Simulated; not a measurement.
## Geometry relaxation of C$_{3}$H$_{9}$Ga

C$_{3}$H$_{9}$Ga, computed with RKS PBE0-D4/def2-TZVP.

Figures and captions count atoms from 1; the log counts them from 0 in places.

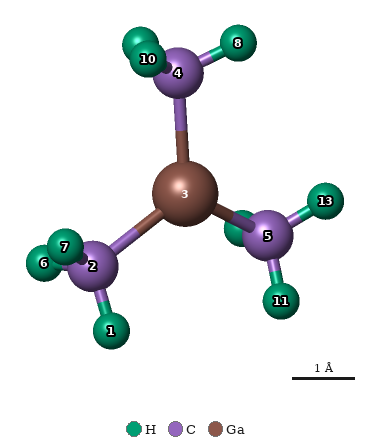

Figure 1. The input geometry (ball-and-stick view, seen at a tilt; atoms are numbered from 1 in the order of the input). Sticks mark near contacts. Bond lengths as drawn: C–Ga 1.99 Å and C–H 1.09 to 1.10 Å.

**Input file**
```yaml
crystal:
  periodic: [false, false, false]
  atoms:
    - {symbol: H, position_ang: [-1.588376, 2.011631, 0.501237]}
    - {symbol: C, position_ang: [-0.643878, 1.761260, 0.988618]}
    - {symbol: Ga, position_ang: [0.407146, 0.418850, -0.037028]}
    - {symbol: C, position_ang: [1.824024, -0.624769, 0.890706]}
    - {symbol: C, position_ang: [0.382324, 0.474263, -2.026122]}
    - {symbol: H, position_ang: [-0.054620, 2.683250, 1.051852]}
    - {symbol: H, position_ang: [-0.849310, 1.436218, 2.010618]}
    - {symbol: H, position_ang: [2.082980, -1.541209, 0.356538]}
    - {symbol: H, position_ang: [2.729086, -0.008622, 0.939568]}
    - {symbol: H, position_ang: [1.548947, -0.879842, 1.916168]}
    - {symbol: H, position_ang: [-0.593210, 0.762608, -2.422844]}
    - {symbol: H, position_ang: [1.105297, 1.228745, -2.356787]}
    - {symbol: H, position_ang: [0.678148, -0.477041, -2.473076]}
basis:
  gaussian: {orbitals: def2-TZVP}
hamiltonian: {xc: pbe0, dispersion: d4}
relax: {f_tol: 0.005, max_steps: 200}
```

Run on 4 CPU threads and a GPU, shared host.

Launched with:
```bash
dft run in.yaml --threads 4 --pin off --events-out ev --progress --plain --max-ram 66560MiB --backend cuda --devices 0, --max-vram 37GiB
```

**Output**
```
Functional definition: PBE0
  name "PBE0"
  cite "Adamo & Barone, J. Chem. Phys. 110, 6158 (1999) doi:10.1063/1.478522"
  cite "Perdew, Burke & Ernzerhof, Phys. Rev. Lett. 77, 3865 (1996) doi:10.1103/PhysRevLett.77.3865"
  parent pbe
  parameter a = 0.25
  parameter kappa = 0.804
  parameter beta = 0.06672455060314922
  exchange = (1 - a)*pbe_x(kappa = kappa, mu = beta*pi^2/3) + a*exact_x
  correlation = pbe_c(beta = beta)
1349 factors; their error is unknown
mean field evaluation 1: about -55610.5322 eV, gradient 8.6e1 eV
mean field evaluation 2: about -55605.4550 eV, gradient 9.5e1 eV
mean field evaluation 4: about -55626.1819 eV, gradient 4.1e0 eV
mean field evaluation 8: about -55626.3769 eV, gradient 5.3e-2 eV
mean field -55626.37687254 eV, -2044.2316451534 hartree, gradient 2.7e-5 eV, S^2 0.000000; 0 other end points of the search recorded, 0 dependent functions left out
the calculation of the forces begins
reference -55626.37690726 eV, -2044.2316464291 hartree; 29, 29 occupied and 166, 166 virtual orbitals, 1349 factors
relax step   1: F+E_penalty+E_count = -55626.56624436 eV  Δ(F+E_penalty+E_count) = +0.000e0 eV  max|allowed force component| = 4.316e-1 eV/Å  Δτ_max = 0.0000 Å  (26 SCF iters, accepted)
these checks for a lower state are left out or cut short: starts, cluster_reference, orbital_swaps, neighbouring_geometries, increment
1349 factors; their error is unknown
mean field evaluation 16: about -55626.1912 eV, gradient 1.0e1 eV
mean field -55626.40178699 eV, -2044.2325607425 hartree, gradient 9.7e-6 eV, S^2 0.000000; 0 other end points of the search recorded, 0 dependent functions left out
the calculation of the forces begins
reference -55626.40182166 eV, -2044.2325620167 hartree; 29, 29 occupied and 166, 166 virtual orbitals, 1349 factors
relax step   2: F+E_penalty+E_count = -55626.59116922 eV  Δ(F+E_penalty+E_count) = -2.492e-2 eV  max|allowed force component| = 1.329e-1 eV/Å  Δτ_max = 0.1125 Å  (29 SCF iters, accepted)
these checks for a lower state are left out or cut short: starts, cluster_reference, orbital_swaps, neighbouring_geometries, increment
1349 factors; their error is unknown
mean field -55626.40396136 eV, -2044.2326406493 hartree, gradient 7.5e-6 eV, S^2 0.000000; 0 other end points of the search recorded, 0 dependent functions left out
the calculation of the forces begins
reference -55626.40399591 eV, -2044.2326419189 hartree; 29, 29 occupied and 166, 166 virtual orbitals, 1349 factors
relax step   3: F+E_penalty+E_count = -55626.59433943 eV  Δ(F+E_penalty+E_count) = -3.170e-3 eV  max|allowed force component| = 1.010e-1 eV/Å  Δτ_max = 0.0221 Å  (30 SCF iters, accepted)
these checks for a lower state are left out or cut short: starts, cluster_reference, orbital_swaps, neighbouring_geometries, increment
1349 factors; their error is unknown
mean field evaluation 32: about -55626.4077 eV, gradient 3.5e-1 eV
mean field -55626.40782823 eV, -2044.2327827541 hartree, gradient 7.4e-6 eV, S^2 0.000000; 0 other end points of the search recorded, 0 dependent functions left out
the calculation of the forces begins
reference -55626.40786281 eV, -2044.2327840249 hartree; 29, 29 occupied and 166, 166 virtual orbitals, 1349 factors
relax step   4: F+E_penalty+E_count = -55626.59781854 eV  Δ(F+E_penalty+E_count) = -3.479e-3 eV  max|allowed force component| = 3.207e-2 eV/Å  Δτ_max = 0.0231 Å  (29 SCF iters, accepted)
these checks for a lower state are left out or cut short: starts, cluster_reference, orbital_swaps, neighbouring_geometries, increment
1349 factors; their error is unknown
mean field -55626.40893288 eV, -2044.2328233493 hartree, gradient 7.6e-6 eV, S^2 0.000000; 0 other end points of the search recorded, 0 dependent functions left out
the calculation of the forces begins
reference -55626.40896746 eV, -2044.2328246198 hartree; 29, 29 occupied and 166, 166 virtual orbitals, 1349 factors
relax step   5: F+E_penalty+E_count = -55626.59874569 eV  Δ(F+E_penalty+E_count) = -9.272e-4 eV  max|allowed force component| = 2.181e-3 eV/Å  Δτ_max = 0.0233 Å  (29 SCF iters, accepted)
```

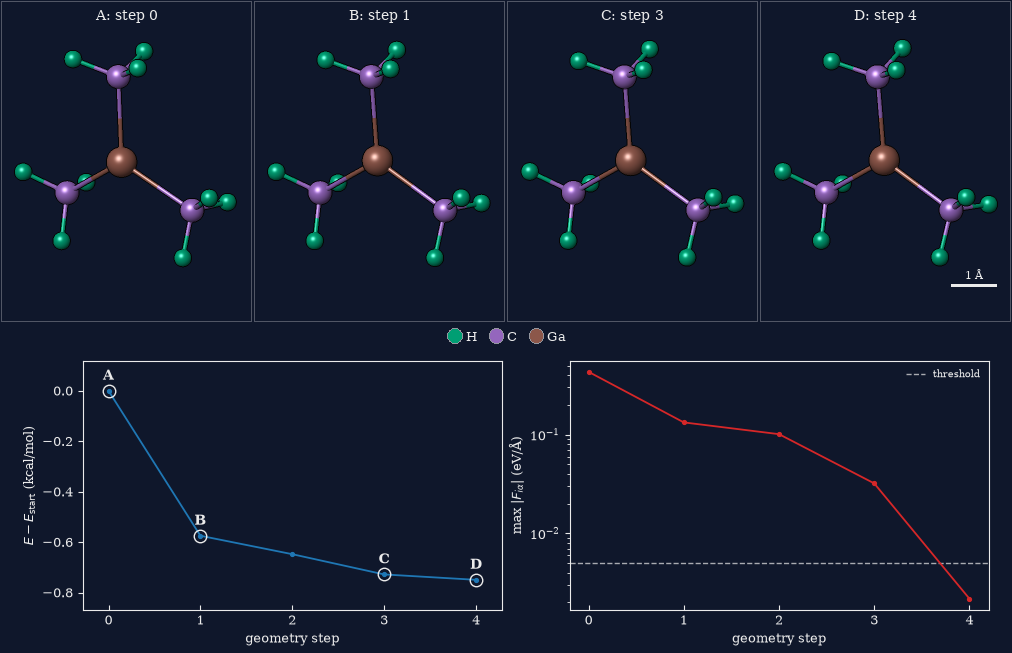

Figure 2. Frames of the relaxation (ball-and-stick view, seen at a tilt) above the curves, on which the letters mark them (the first geometry is step 0 here and step 1 in the log).

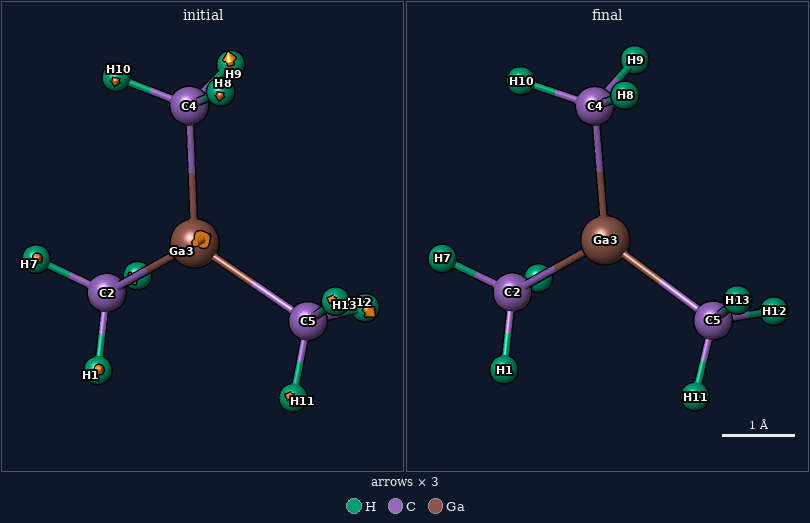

Figure 3. Before (left) and after (right) the relaxation, at one scale (ball-and-stick view, seen at a tilt). The orange arrows give the displacements, magnified 3 times. The atom that moves furthest after the best rigid fit is Ga3 (0.14 Å). Largest moves by element: Ga 0.14 Å, H 0.08 Å, C 0.01 Å. Distances before and after: C2–Ga3 1.990 → 1.976 Å. The energy falls by 0.75 kcal/mol in 4 geometry steps. The largest force component goes from 0.43 to 0.0022 eV/Å. (Atoms are counted from 1 in the order of the input.)

```
1349 factors; their error is unknown
mean field -55626.40893288 eV, -2044.2328233493 hartree, gradient 2.1e-5 eV, S^2 0.000000; 1 other end points of the search recorded, 0 dependent functions left out
the calculation of the forces begins
reference -55626.40896746 eV, -2044.2328246198 hartree; 29, 29 occupied and 166, 166 virtual orbitals, 1349 factors
Total energy: -55626.59878026 eV, -2044.2398001118 hartree
Atom 0 at    -1.579132     1.969812     0.480634 Å, force     0.001500    -0.000392    -0.000146 eV/Å
Atom 1 at    -0.632257     1.764488     0.984183 Å, force    -0.001504    -0.001825    -0.000081 eV/Å
Atom 2 at     0.504406     0.520022    -0.047386 Å, force     0.002066     0.002181    -0.000133 eV/Å
Atom 3 at     1.826597    -0.613206     0.886679 Å, force    -0.001798    -0.001589    -0.000002 eV/Å
Atom 4 at     0.390428     0.482445    -2.019794 Å, force    -0.001598    -0.001628     0.000395 eV/Å
Atom 5 at    -0.109266     2.720994     1.092916 Å, force    -0.001167     0.000676     0.000961 eV/Å
Atom 6 at    -0.838933     1.393849     1.990307 Å, force     0.001159     0.000082    -0.001389 eV/Å
Atom 7 at     2.040370    -1.532755     0.338009 Å, force    -0.000430     0.001520    -0.000049 eV/Å
Atom 8 at     2.769833    -0.063265     0.976757 Å, force     0.000826    -0.001166     0.000856 eV/Å
Atom 9 at     1.505473    -0.870483     1.898137 Å, force    -0.000026     0.001166    -0.001345 eV/Å
Atom 10 at    -0.605770     0.748455    -2.379137 Å, force     0.001138     0.000201     0.001193 eV/Å
Atom 11 at     1.090525     1.216759    -2.433198 Å, force    -0.000394    -0.000415    -0.001557 eV/Å
Atom 12 at     0.666284    -0.491772    -2.428659 Å, force     0.000227     0.001190     0.001296 eV/Å
Dipole moment:     0.005709     0.005911    -0.000570 e Å
```

**Trajectory as extended XYZ (Å, eV, eV/Å), 5 frames, from step=1 to step=5**
```
13
Properties=species:S:1:pos:R:3:forces:R:3 step=1 energy=-55626.56624
H    -1.5884    2.0116    0.5012    0.0037   0.0058   0.0078
C    -0.6439    1.7613    0.9886   -0.0601  -0.2321  -0.0578
Ga    0.4071    0.4189   -0.0370    0.4097   0.4316  -0.0506
C     1.8240   -0.6248    0.8907   -0.2306  -0.0693  -0.0484
C     0.3823    0.4743   -2.0261   -0.1299  -0.1412   0.1584
H    -0.0546    2.6833    1.0519    0.0271  -0.0392  -0.0280
H    -0.8493    1.4362    2.0106   -0.0020   0.0106  -0.0018
H     2.0830   -1.5412    0.3565    0.0071   0.0024   0.0073
H     2.7291   -0.0086    0.9396   -0.0405   0.0284  -0.0262
H     1.5489   -0.8798    1.9162    0.0100  -0.0016  -0.0018
H    -0.5932    0.7626   -2.4228    0.0071   0.0003  -0.0065
H     1.1053    1.2287   -2.3568   -0.0012  -0.0030   0.0538
H     0.6781   -0.4770   -2.4731   -0.0003   0.0072  -0.0062
13
Properties=species:S:1:pos:R:3:forces:R:3 step=2 energy=-55626.59117
H    -1.5896    1.9915    0.4936    0.0335  -0.0120  -0.0200
C    -0.6439    1.7613    0.9887    0.1026  -0.0443  -0.0672
Ga    0.4849    0.4997   -0.0452   -0.1299  -0.1329   0.0109
C     1.8240   -0.6250    0.8908   -0.0504   0.1016  -0.0602
C     0.3825    0.4745   -2.0262    0.0403   0.0363   0.1214
H    -0.0795    2.6975    1.0694   -0.0561   0.0390   0.0422
H    -0.8498    1.4157    2.0039    0.0332  -0.0120  -0.0218
H     2.0629   -1.5430    0.3498   -0.0138   0.0337  -0.0184
H     2.7446   -0.0335    0.9554    0.0433  -0.0553   0.0382
H     1.5282   -0.8809    1.9104   -0.0139   0.0336  -0.0199
H    -0.6027    0.7530   -2.4060    0.0140   0.0121   0.0362
H     1.0974    1.2220   -2.3892   -0.0158  -0.0128  -0.0782
H     0.6696   -0.4875   -2.4559    0.0131   0.0130   0.0369
13
Properties=species:S:1:pos:R:3:forces:R:3 step=3 energy=-55626.59434
H    -1.5790    1.9769    0.4813   -0.0003   0.0161   0.0076
C    -0.6349    1.7574    0.9827    0.0149  -0.0589  -0.0297
Ga    0.4886    0.5036   -0.0457   -0.0773  -0.0789   0.0063
C     1.8195   -0.6159    0.8854   -0.0601   0.0131  -0.0260
C     0.3859    0.4776   -2.0157   -0.0161  -0.0191   0.0641
H    -0.0793    2.6957    1.0687   -0.0261   0.0926   0.0480
H    -0.8378    1.4001    1.9938   -0.0010   0.0166   0.0054
H     2.0475   -1.5324    0.3384    0.0164  -0.0001   0.0068
H     2.7427   -0.0333    0.9547    0.0955  -0.0244   0.0430
H     1.5118   -0.8692    1.9014    0.0167  -0.0007   0.0048
H    -0.6037    0.7530   -2.3841    0.0072   0.0065  -0.0149
H     1.0967    1.2212   -2.3875    0.0244   0.0292  -0.1010
H     0.6705   -0.4894   -2.4340    0.0057   0.0080  -0.0145
13
Properties=species:S:1:pos:R:3:forces:R:3 step=4 energy=-55626.59782
H    -1.5799    1.9755    0.4825   -0.0074   0.0064  -0.0009
C    -0.6346    1.7610    0.9840    0.0307  -0.0088  -0.0183
Ga    0.4925    0.5077   -0.0461   -0.0138  -0.0142   0.0012
C     1.8232   -0.6157    0.8865   -0.0105   0.0306  -0.0166
C     0.3876    0.4795   -2.0186    0.0139   0.0129   0.0321
H    -0.0936    2.7090    1.0807   -0.0237   0.0124   0.0163
H    -0.8395    1.3993    1.9932   -0.0024   0.0024   0.0091
H     2.0462   -1.5335    0.3397    0.0066  -0.0071  -0.0015
H     2.7569   -0.0476    0.9656    0.0139  -0.0237   0.0148
H     1.5111   -0.8709    1.9008    0.0029  -0.0026   0.0088
H    -0.6042    0.7511   -2.3843   -0.0051   0.0035  -0.0077
H     1.0943    1.2197   -2.4104   -0.0083  -0.0073  -0.0295
H     0.6686   -0.4899   -2.4340    0.0033  -0.0047  -0.0079
13
Properties=species:S:1:pos:R:3:forces:R:3 step=5 energy=-55626.59875
H    -1.5791    1.9698    0.4806    0.0015  -0.0004  -0.0001
C    -0.6323    1.7645    0.9842   -0.0015  -0.0018  -0.0001
Ga    0.5044    0.5200   -0.0474    0.0021   0.0022  -0.0001
C     1.8266   -0.6132    0.8867   -0.0018  -0.0016   0.0000
C     0.3904    0.4824   -2.0198   -0.0016  -0.0016   0.0004
H    -0.1093    2.7210    1.0929   -0.0012   0.0007   0.0010
H    -0.8389    1.3938    1.9903    0.0012   0.0001  -0.0014
H     2.0404   -1.5328    0.3380   -0.0004   0.0015   0.0000
H     2.7698   -0.0633    0.9768    0.0008  -0.0012   0.0009
H     1.5055   -0.8705    1.8981    0.0000   0.0012  -0.0013
H    -0.6058    0.7485   -2.3791    0.0011   0.0002   0.0012
H     1.0905    1.2168   -2.4332   -0.0004  -0.0004  -0.0016
H     0.6663   -0.4918   -2.4287    0.0002   0.0012   0.0013
```

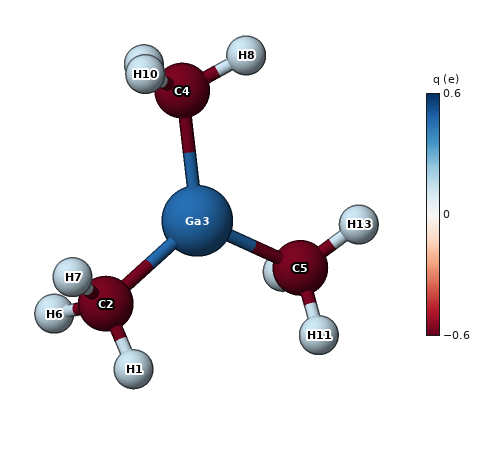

Figure 4. Mulliken charges, as the colour of each atom (ball-and-stick view, seen at a tilt; atoms are numbered from 1 in the order of the input). By element: H +0.14, C −0.57 and Ga +0.46 e.

**Key numbers**

| quantity | value |
| --- | --- |
| outcome | converged |
| total energy | −55626.5988 eV |
| mean-field energy | −55626.4090 eV |
| dispersion energy | −0.1898 eV |
| SCF solution under orbital rotations | stable |
| largest force (length of the vector) at the end | 0.003 eV/Å |
| dipole moment | 0.04 D |
| wall time | 7.5 s (CPU time 11 s) |
| peak memory | 0.85 GiB |

Hardware used: one NVIDIA H100 GPU, with 4 threads of AMD EPYC 7R13. The machine and GPU were shared, and the program was a development build.
